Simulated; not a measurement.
## Run report: Si₆N, geometry relaxation (part 1 of 4)

The run: geometry relaxation of Si₆N (slab, 7 atoms in the cell). Method and program: DFT PBE, scalar-relativistic, plane waves, PAW, PAW set soft_1, spin-polarised.

The structure derives from a Materials Project entry. The input holds or restrains some coordinates. Forces given for the steps count only the free coordinates. Figures and captions count atoms from 1; the log counts them from 0 in places.

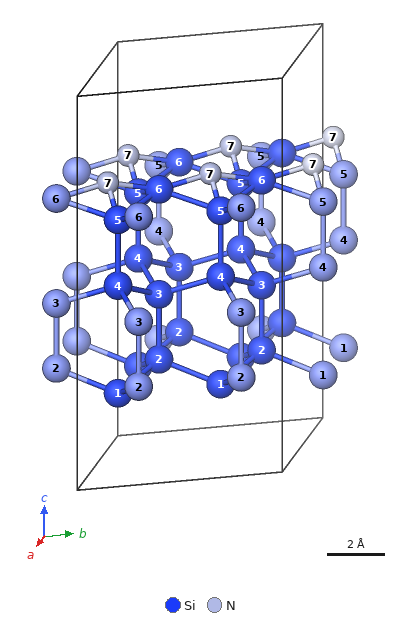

**Figure 1.** The structure as given in the input (ball-and-stick view of the 2 × 2 repeat of the cell, with the vacuum cut short, seen slightly off an axis; neighbours outside the cell are drawn fainter; atoms are numbered from 1 in the order of the input). An atom can appear more than once, as a periodic image. Near neighbours in the periodic cell (some may lie outside the picture): Si has 3 Si at 2.36 Å; Si has 4 Si at 2.35 to 2.41 Å; Si has 1 N at 1.55 Å and 4 Si at 2.32 to 2.41 Å; Si has 2 N at 1.97 Å and 3 Si at 2.32 Å; N has 3 Si at 1.55 to 1.97 Å.

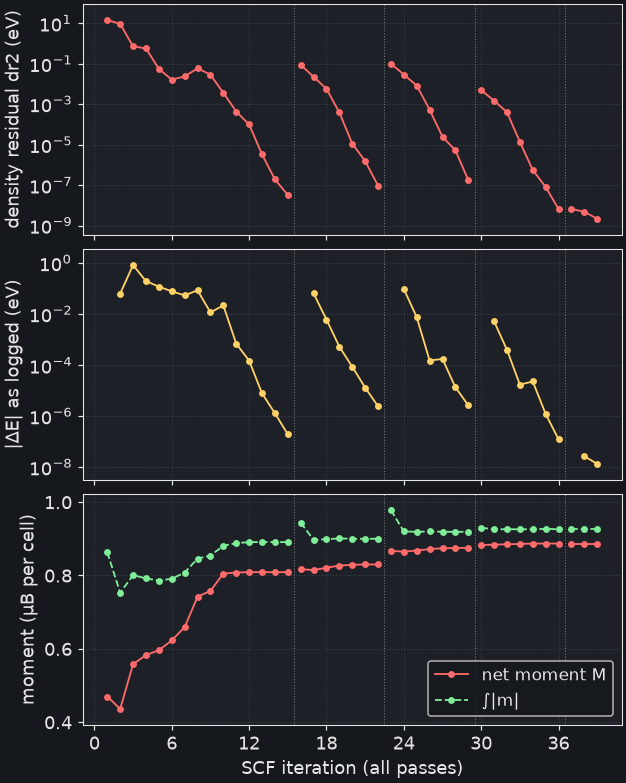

**Figure 2.** Convergence of the self-consistent field: density residual dr2, size of the energy change and magnetic moment against the SCF iteration. The dotted lines part the SCF passes of the relaxation: geometry steps, rejected trials and re-solves on a re-selected basis. The 5 passes take 3 to 15 iterations each, 39 in all. The net moment goes from 0.5 to 0.9 μB per cell.

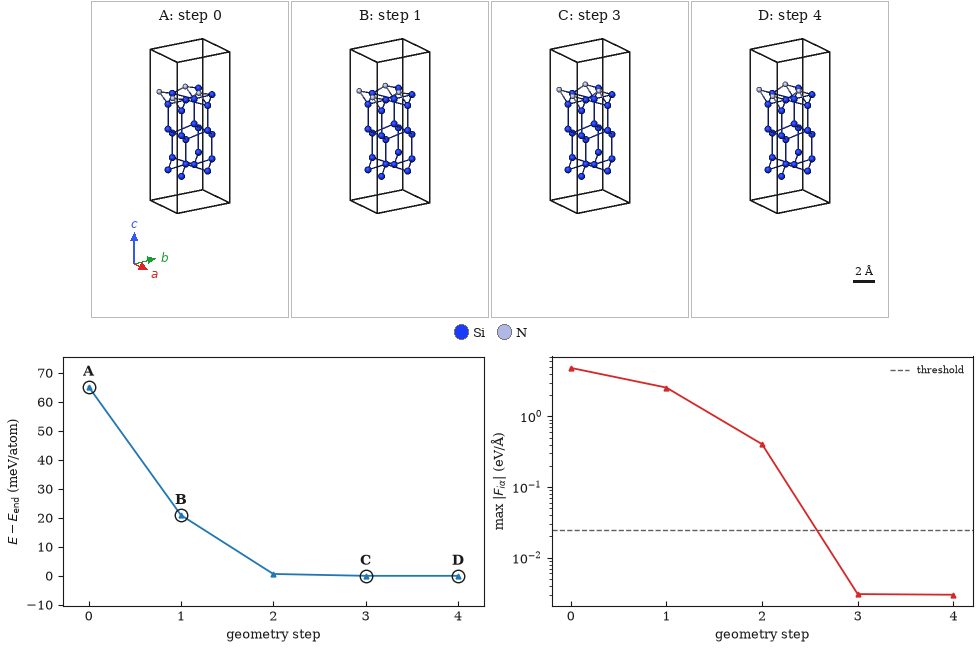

**Figure 3.** Frames of the restrained relaxation (ball-and-stick view of the 2 × 2 repeat of the cell, with the vacuum cut short, seen slightly off an axis) above the curves, on which the letters mark them (the first geometry is step 0 here and step 1 in the log).

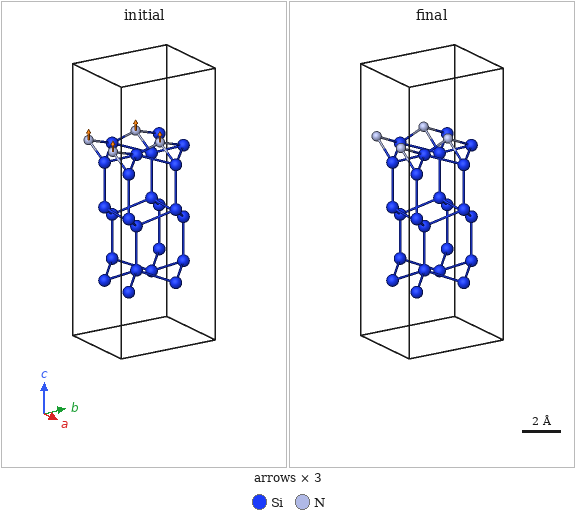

**Figure 4.** Before (left) and after (right) the restrained relaxation, at one scale (ball-and-stick view of the 2 × 2 repeat of the cell, with the vacuum cut short, seen slightly off an axis). The orange arrows give the displacements, magnified 3 times. N7 moves most: 0.21 Å. Si stays in place. The cell doesn't change. Among the contacts that change: Si5–N7 1.553 → 1.704 Å, Si6–N7 1.969 → 2.023 Å. Among the angles that change: N7–Si6–N7 155.8° → 144.3°, Si6–N7–Si6 155.8° → 144.3°, Si5–N7–Si6 81.6° → 76.6°. After 4 geometry steps the energy has fallen by 65.2 meV per atom. Largest force component: 4.9 eV/Å at the start, 0.003 eV/Å at the end. (Atoms are counted from 1 in the order of the input.)

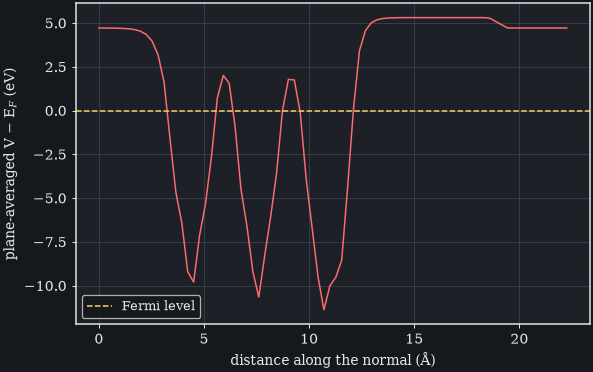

**Figure 5.** Plane average of the electrostatic potential energy of an electron across the cell, from the Fermi level. The vacuum level lies 5.31 eV above the Fermi level on the upper side and 4.72 eV on the lower.

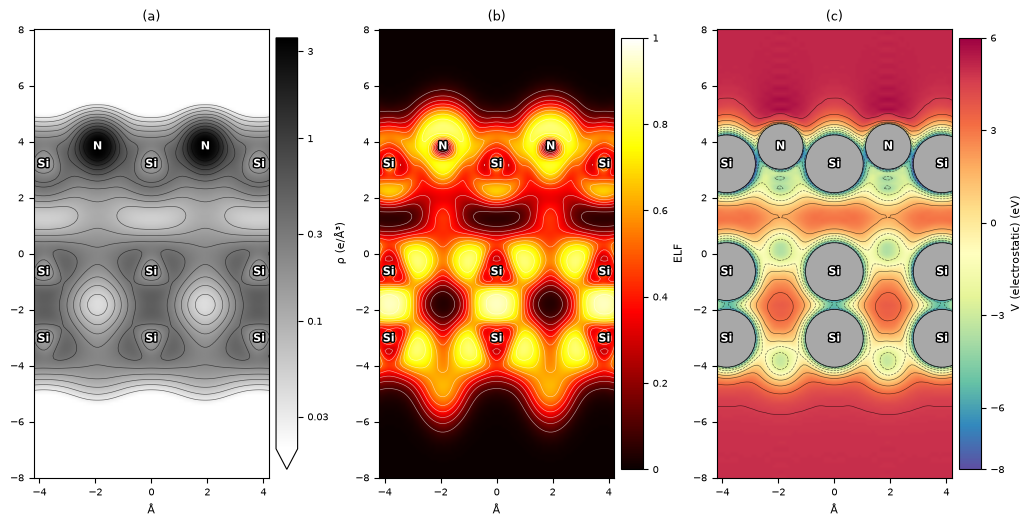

**Figure 6.** (a) valence charge density (pseudo); (b) ELF; (c) electrostatic potential (local pseudopotential plus Hartree) felt by an electron on the (100) plane of the calculation cell, a cut from vacuum to vacuum. Grey discs, where drawn, cover atomic cores. The section cuts through Si and N sites. The density dies away to nearly zero in the vacuum. Core electrons are frozen (PAW), so the fields are smoothed inside the atomic spheres.

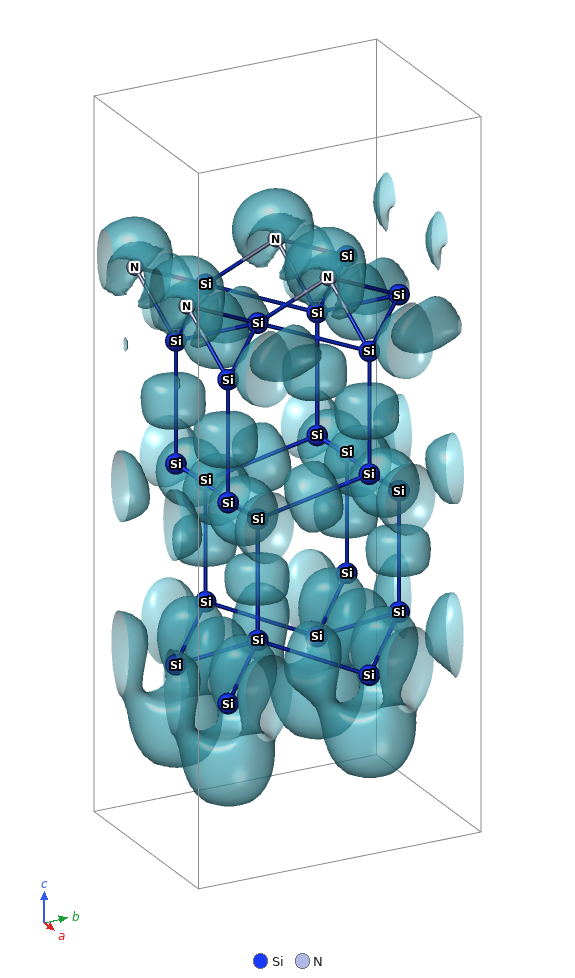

**Figure 7.** Isosurface of the electron localisation function at 0.8 (cyan), seen slightly off an axis. Only the valence region is drawn (cores and ρ < 0.01 e/Å³ removed). Sticks mark near contacts. Values along the shortest contacts: Si–Si (2.32 Å): the ELF peaks at about 0.70 between the atoms.

These pictures come from the run below.

Input:
```yaml
crystal:
  lattice:
    - [3.8510822306, 0.0, 0.0]
    - [-1.9255411153, 3.3351350437, 0.0]
    - [0.0, 0.0, 22.5320434164]
  atoms:
    - { symbol: Si, position: [0.6666666667, 0.3333333333, 0.1775249553] }
    - { symbol: Si, position: [0.3333333333, 0.6666666667, 0.2130781056] }
    - { symbol: Si, position: [0.3333333333, 0.6666666667, 0.3187611699] }
    - { symbol: Si, position: [0.6666666667, 0.3333333333, 0.3526876073] }
    - { symbol: Si, position: [0.6666666667, 0.3333333333, 0.459825322] }
    - { symbol: Si, position: [0.3333333333, 0.6666666667, 0.4896157536] }
    - { symbol: "N", position: [0.3333333333, 1.1666666667, 0.5079370451], spin: 3.0 }
basis:
  ecutwfc: 420
kpoints:
  mp_grid: { grid: [9, 9, 1] }
hamiltonian:
  xc: pbe
  pseudopotentials: { kind: paw, paw: { folder: soft_1 } }
scf:
  occupations: { method: gaussian, width: 0.05 }
output:
  forces: true
  eigenvalues: true
  populations: true
  write_density: true
  write_potential: true
  elf: true
  volumetric_format: npy
magnetization:
  spin_polarized: true
relax:
  adjacent_minimum: "off"
  f_tol: 0.025
  max_steps: 16
  constraints: [{ sites: [0, 1, 2, 3, 4, 5] }, { sites: [6], fix: xy }]
efield:
  axis: 3
  dipole_correction: true
  ramp_width: 0.04
```

Run as:
```bash
dft run input.yaml --threads 1 --pin off --max-ram 3072MiB --backend cpu --events-out ev --progress --plain --runs-dir out
```

What the program printed:
```
Engine: dft, x86_64-unknown-linux-gnu
Pseudopotentials: kind: paw
Pseudopotential: Si, paw, valence charge 4, recommended cutoff 420 eV (normal), [file]
Pseudopotential: N, paw, valence charge 5, recommended cutoff 420 eV (normal), [file]
Functional definition: PBE
  parameter kappa = 0.804
  parameter beta = 0.06672455060314922
  exchange = pbe_x(kappa = kappa, mu = beta*pi^2/3)
  correlation = pbe_c(beta = beta)
Crystal: 7 atoms, lattice volume = 289.399 Å³
Basis set: ecut = 420 eV, 5667 PW (Γ), exchange–correlation on 54×54×320 points (8 copies of the dense FFT grid, shifted against one another)
Bands: 23, of which v1, the nominal top of the filled ones, is band 15 counted from 1 (14 counted from 0)
Symmetry: 2 space group operations
k-points: 25 of 81 (time reversal used)
Non-local potential: Si, projectors of the file, l = 0: 2, l = 1: 2, l = 2: 1
Non-local potential: N, projectors of the file, l = 0: 2, l = 1: 2, l = 2: 1
PAW form: soft (Blöchl's): semilocal exchange-correlation on the pseudo side does not see the compensation charge
PAW one-centre angular grid: Si, 110 points (default); XC on 64 Gauss nodes
PAW one-centre angular grid: N, 110 points (default); XC on 64 Gauss nodes
Initial density: superposition of atomic densities (neutral atoms: chi_scale 0, normalization atom)
Starting moments: Σ|m| = 3 μB on 1 of 7 sites
Initial wavefunctions: pseudopotential atomic-orbital guess
Functional: x = pbe(κ = 0.804, μ = 0.2195149727645171), c = pbe(β = 0.06672455060314922)
```

Timing: the PBE relaxation behind this (7 atoms in its input) took 2.5 min of wall time on one thread of AMD EPYC 7R13 (Zen 3), with a peak memory of 0.69 GiB. The host was shared, and the program was a development build.
